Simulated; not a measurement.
# NbSeCl3: one molecule under many settings

How do the results and run time of NbSeCl3 respond when the settings are drawn wide?

The runs use an electronic-structure code, Gaussian basis; the settings change from run to run.

1 further run of the same task is left out (it didn't finish). Runs told in other sessions of the task aren't counted.

### Step 1. The relaxed structure

An earlier PBE0-D4/def2-SVP relaxation fixed the geometry. Nb takes a core potential in def2 sets; no spin-orbit term is included.

5 atoms, charge 0, spin multiplicity 1.

Atoms are counted from 1 here; the program's logs count them from 0.

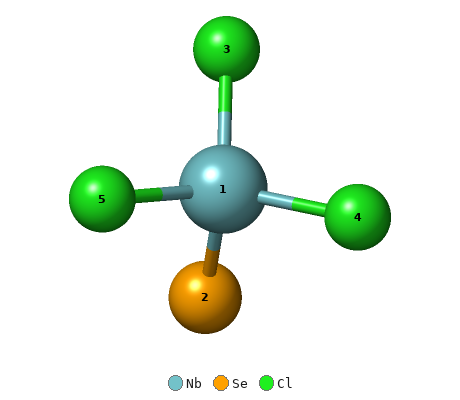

The structure; niobium teal, selenium orange, chlorine green; atoms are numbered from 1 in the order of the file.

### Step 2. RPBE/def2-SVPD

Set apart from the defaults: charge -1, multiplicity 2, atoms shaken by 0.03 Å, density fitting with def2-universal-jkfit.

Contents of in.yaml:

```yaml
crystal:
  periodic: [false, false, false]
  atoms:
    - {symbol: Nb, position_ang: [-0.032097, -0.027633, -0.004663]}
    - {symbol: Se, position_ang: [-0.012732, 0.025082, 2.240869]}
    - {symbol: Cl, position_ang: [2.150846, 0.040883, -0.741340]}
    - {symbol: Cl, position_ang: [-1.086073, 1.855048, -0.687608]}
    - {symbol: Cl, position_ang: [-1.078230, -1.884735, -0.744897]}
basis:
  gaussian: {orbitals: def2-SVPD, fitting: {mean_field: def2-universal-jkfit}}
total_charge: -1
magnetization: {spin_polarized: true, initial_magnetization: 1}
hamiltonian: {xc: {name: RPBE}}
scf: {omitted_lower_state_checks: [starts]}
output: {forces: true}
```

The run is started by

```sh
> dft run in.yaml --threads 4 --pin off --events-out ev --progress --plain --max-ram 3916MiB
```

Standard output:

```text
Functional definition: RPBE
  name "RPBE"
  cite "Hammer, Hansen & Nørskov, Phys. Rev. B 59, 7413 (1999) doi:10.1103/PhysRevB.59.7413"
  cite "Perdew, Burke & Ernzerhof, Phys. Rev. Lett. 77, 3865 (1996) doi:10.1103/PhysRevLett.77.3865"
  parameter kappa = 0.804
  parameter beta = 0.06672455060314922
  exchange = rpbe_x(kappa = kappa, mu = beta*pi^2/3)
  correlation = pbe_c(beta = beta)
these checks for a lower state are left out or cut short: starts
905 factors; integrals over basis functions are off by at most 1.1e-1 eV
mean field evaluation 1: about -104450.4637 eV, gradient 1.3e1 eV
mean field evaluation 2: about -104437.9884 eV, gradient 4.7e1 eV
mean field evaluation 4: about -104451.2495 eV, gradient 8.9e0 eV
mean field evaluation 8: about -104451.6542 eV, gradient 1.6e-1 eV
mean field evaluation 16: about -104451.6458 eV, gradient 1.1e0 eV
mean field evaluation 32: about -104451.6557 eV, gradient 4.6e-6 eV
mean field -104451.65572690 eV, -3838.5275480885 hartree, gradient 4.6e-6 eV, S^2 0.755391; 0 other end points of the search recorded, 0 dependent functions left out
the calculation of the forces begins
reference -104451.65576969 eV, -3838.5275496611 hartree; 50, 49 occupied and 106, 107 virtual orbitals, 905 factors
Total energy: -104451.65576969 eV, -3838.5275496611 hartree
Atom 0 at    -0.032097    -0.027633    -0.004663 Å, force     0.665233    -0.349462    -0.358062 eV/Å
Atom 1 at    -0.012732     0.025082     2.240869 Å, force     0.001468     0.155003     2.496072 eV/Å
Atom 2 at     2.150846     0.040883    -0.741340 Å, force     1.266320     0.067771    -0.571547 eV/Å
Atom 3 at    -1.086073     1.855048    -0.687608 Å, force    -0.981873     1.752241    -0.721100 eV/Å
Atom 4 at    -1.078230    -1.884735    -0.744897 Å, force    -0.951148    -1.625553    -0.845363 eV/Å
Dipole moment:    -0.061899    -0.111024    -0.054410 e Å
Checks for a lower state left out: starts
```

Wall time 9.5 s (4 threads of Arm Neoverse V2, shared host).

Largest force 2.501 eV/Å, ⟨S²⟩ 0.755.

### Step 3. wB97M-V/cc-pVTZ-DK

Set apart from the defaults: atoms shaken by 0.03 Å.

Contents of in.yaml:

```yaml
crystal:
  periodic: [false, false, false]
  atoms:
    - {symbol: Nb, position_ang: [0.071957, -0.059747, -0.008148]}
    - {symbol: Se, position_ang: [0.012820, -0.041155, 2.197711]}
    - {symbol: Cl, position_ang: [2.139269, 0.014741, -0.724711]}
    - {symbol: Cl, position_ang: [-1.053089, 1.837938, -0.685736]}
    - {symbol: Cl, position_ang: [-1.053100, -1.881888, -0.736275]}
basis:
  gaussian: {orbitals: cc-pVTZ-DK}
hamiltonian: {xc: {name: wB97M-V}}
```

Same command.

Standard output (excerpt; [...] marks lines left out):

```text
Functional definition: wB97M-V
  name "wB97M-V"
  cite "Mardirossian & Head-Gordon, J. Chem. Phys. 144, 214110 (2016) doi:10.1063/1.4952647"
  cite "Becke, J. Chem. Phys. 107, 8554 (1997) doi:10.1063/1.475007"
  cite "Vydrov & Van Voorhis, J. Chem. Phys. 133, 244103 (2010) doi:10.1063/1.3521275"
  # Of w^i u^j: cxij and so on, Table III.
[...]
  gx(w, u) = 1 - cx + cx01*u + cx10*w
  gss(w, u) = css00 + css04*u^4 + css10*w + css20*w^2 + css43*w^4*u^3
  gos(w, u) = cos00 + cos10*w + (cos20 + cos21*u)*w^2 + (cos60 + cos61*u)*w^6
[...]
      + integral(e_c_pw_mod_opposite_spin*gos(b97_w_opposite, b97_u_opposite)) + vv10(b, c)
1933 factors; their error is unknown
271 factors; integrals over basis functions are off by at most 6.4e-5 eV
[...]
mean field -207729.43731770 eV, -7633.9160173556 hartree, gradient 3.5e-5 eV, S^2 0.000000; 0 other end points of the search recorded, 0 dependent functions left out
reference -207729.43738566 eV, -7633.9160198530 hartree; 63, 63 occupied and 159, 159 virtual orbitals, 1933 factors
Total energy: -207729.43738566 eV, -7633.9160198530 hartree
Relativity: scalar
```

Run time: 26 s. Hardware: 4 threads of Arm Neoverse V2, shared host; peak memory 1.1 GiB.

### Step 4. revPBE0/cc-pVTZ-DK

This run has D4 dispersion.

Contents of in.yaml:

```yaml
crystal:
  periodic: [false, false, false]
  atoms:
    - {symbol: Nb, position_ang: [-0.000172, 0.000196, -0.026435]}
    - {symbol: Se, position_ang: [0.012004, -0.016568, 2.225373]}
    - {symbol: Cl, position_ang: [2.152773, 0.010997, -0.744545]}
    - {symbol: Cl, position_ang: [-1.087026, 1.870500, -0.713260]}
    - {symbol: Cl, position_ang: [-1.077579, -1.865124, -0.741133]}
basis:
  gaussian: {orbitals: cc-pVTZ-DK}
hamiltonian: {xc: {name: revPBE0}, dispersion: d4}
scf: {omitted_lower_state_checks: [starts]}
```

Same command.

Standard output (excerpt; [...] marks lines left out):

```text
Functional definition: revPBE0
  name "revPBE0"
  cite "Zhang & Yang, Phys. Rev. Lett. 80, 890 (1998) doi:10.1103/PhysRevLett.80.890"
  cite "Adamo & Barone, J. Chem. Phys. 110, 6158 (1999) doi:10.1063/1.478522"
  cite "Perdew, Burke & Ernzerhof, Phys. Rev. Lett. 77, 3865 (1996) doi:10.1103/PhysRevLett.77.3865"
[...]
2043 factors; their error is unknown
[...]
mean field -207731.64696624 eV, -7633.9972204416 hartree, gradient 6.2e-5 eV, S^2 0.000000; 0 other end points of the search recorded, 0 dependent functions left out
reference -207731.64701975 eV, -7633.9972224081 hartree; 63, 63 occupied and 159, 159 virtual orbitals, 2043 factors
Total energy: -207732.22218270 eV, -7634.0183592567 hartree
Relativity: scalar
Checks for a lower state left out: starts
```

Run time: 7.5 s. Hardware: 4 threads of Arm Neoverse V2, shared host; peak memory 0.97 GiB.

### Step 5. PBEsol/def2-mTZVPP

Set apart from the defaults: multiplicity 3, finite nuclei.

in.yaml: that of step 4 with these lines changed.

```diff
@@ -9,4 +9,6 @@
 basis:
-  gaussian: {orbitals: cc-pVTZ-DK}
-hamiltonian: {xc: {name: revPBE0}, dispersion: d4}
+  gaussian: {orbitals: def2-mTZVPP, nuclear_model: gaussian}
+magnetization: {spin_polarized: true, initial_magnetization: 2}
+hamiltonian: {xc: {name: PBEsol}}
 scf: {omitted_lower_state_checks: [starts]}
+output: {forces: true}
```

Launched as before.

Standard output (excerpt; [...] marks lines left out):

```text
Functional definition: PBEsol
  name "PBEsol"
  cite "Perdew et al., Phys. Rev. Lett. 100, 136406 (2008) doi:10.1103/PhysRevLett.100.136406"
  cite "Perdew, Burke & Ernzerhof, Phys. Rev. Lett. 77, 3865 (1996) doi:10.1103/PhysRevLett.77.3865"
  parent pbesol
[...]
1461 factors; their error is unknown
[...]
mean field -104346.71000265 eV, -3834.6708638572 hartree, gradient 1.5e-9 eV, S^2 2.002983; 0 other end points of the search recorded, 0 dependent functions left out
[...]
reference -104346.71005292 eV, -3834.6708657044 hartree; 50, 48 occupied and 100, 102 virtual orbitals, 1461 factors
Total energy: -104346.71005292 eV, -3834.6708657044 hartree
Atom 0 at    -0.000172     0.000196    -0.026435 Å, force    -0.006320     0.084481    -4.186469 eV/Å
Atom 1 at     0.012004    -0.016568     2.225373 Å, force     0.035565    -0.031016     4.236379 eV/Å
Atom 2 at     2.152773     0.010997    -0.744545 Å, force     0.409250     0.017643    -0.003456 eV/Å
Atom 3 at    -1.087026     1.870500    -0.713260 Å, force    -0.190370     0.382354    -0.009805 eV/Å
Atom 4 at    -1.077579    -1.865124    -0.741133 Å, force    -0.248125    -0.453462    -0.036649 eV/Å
Dipole moment:     0.062727     0.071414     0.211289 e Å
Checks for a lower state left out: starts
```

It took 31 s on 4 threads of Arm Neoverse V2, shared host.

Largest force 4.237 eV/Å, dipole 1.11 D, ⟨S²⟩ 2.003.

### Step 6. The runs in one table

```csv
level,charge,multiplicity,geometry,functions,energy (eV),time
RPBE/def2-SVPD,-1,2,shaken,156,-104451.656,9.5 s
wB97M-V/cc-pVTZ-DK,0,1,shaken,222,-207729.437,26 s
revPBE0/cc-pVTZ-DK,0,1,relaxed,222,-207732.222,7.5 s
PBEsol/def2-mTZVPP,0,3,relaxed,150,-104346.710,31 s
```

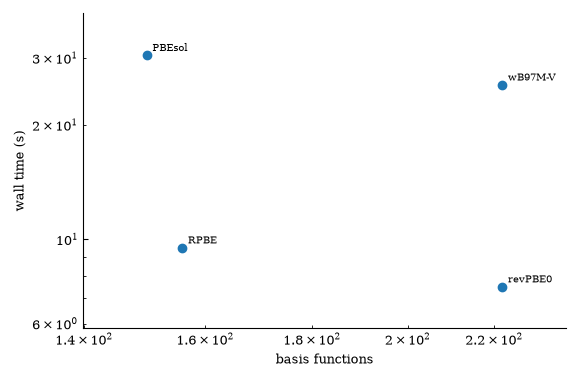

Wall time against the number of basis functions (shared host).

### Step 7. Results

```
quantity                      value
    runs                          4
quickest  revPBE0/cc-pVTZ-DK, 7.5 s
 slowest   PBEsol/def2-mTZVPP, 31 s
```

The runs differ in state or geometry as well as level, so their energies can't be set against each other. Run time spans a factor of 4, from revPBE0/cc-pVTZ-DK to PBEsol/def2-mTZVPP. The jobs differ in tasks and options as well as level.
